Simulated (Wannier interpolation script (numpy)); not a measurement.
# Berry curvature of FePt

Tetraferroplatinum (FePt), tetragonal, space group P4/mmm (No. 123); a = 2.724 Å and c = 3.720 Å. The curvature comes from a PBE run with spin–orbit coupling in Quantum ESPRESSO, interpolated by Wannier functions on 5 × 5 × 4 k-points. The map shows the x component of the Berry curvature of the filled states on the plane through Γ at right angles to y, over one repeat of the reciprocal lattice. Here x lies along a and z along c. The majority spins point along +x; turning them round would reverse the colours.

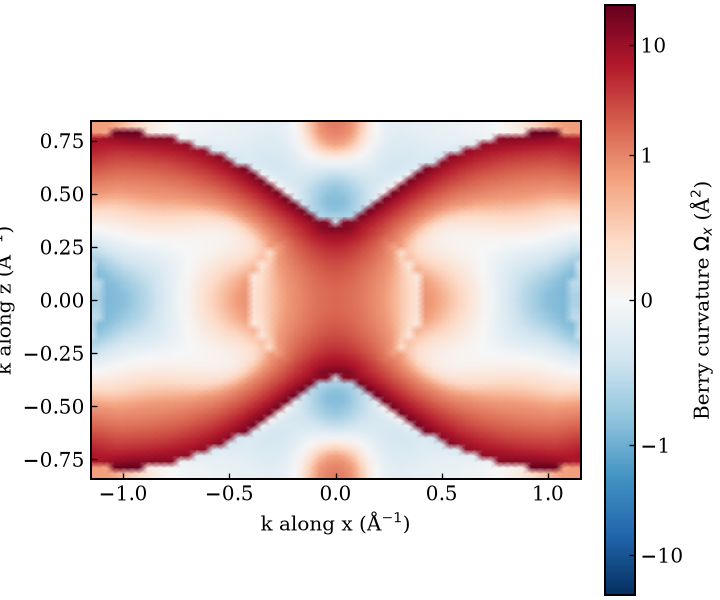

The curvature is uneven: 7 % of the points hold half of its total size. Sampled on 61 × 61 points, the values run from −0.8 to 23 Å², and the colour scale is logarithmic away from zero. The points lie 0.038 Å⁻¹ apart; finer structure doesn't show, so thin lines can break up into dashes, and the extremes depend on the spacing. Large values arise where a filled and an empty band nearly touch. Sums over the zone, such as the Hall conductivity, therefore need dense meshes.

Unless a measurement is named, the values are calculated.

Measured cost of this study's runs, whether or not they are used above (PBE, spin-orbit, FePt, 2 atoms, cutoff 1047.6 eV), on shared hosts:

| program | run | k-mesh | hardware | wall time |
| --- | --- | --- | --- | --- |
| Quantum ESPRESSO's pw.x | SCF | 8×8×6 | 4 MPI ranks of Arm Neoverse N1 | 3.6 min |
| Quantum ESPRESSO's pw.x | states at fixed density | 5×5×4 | 4 MPI ranks of Arm Neoverse N1 | 4.2 min |
| Wannier interpolation script | sums over meshes up to 90×90×72 | 5×5×4 | 4 threads of Arm Neoverse N1 | 4.7 min |

Each time is that of one step. Some steps read the files of earlier runs, which need not all be listed here.
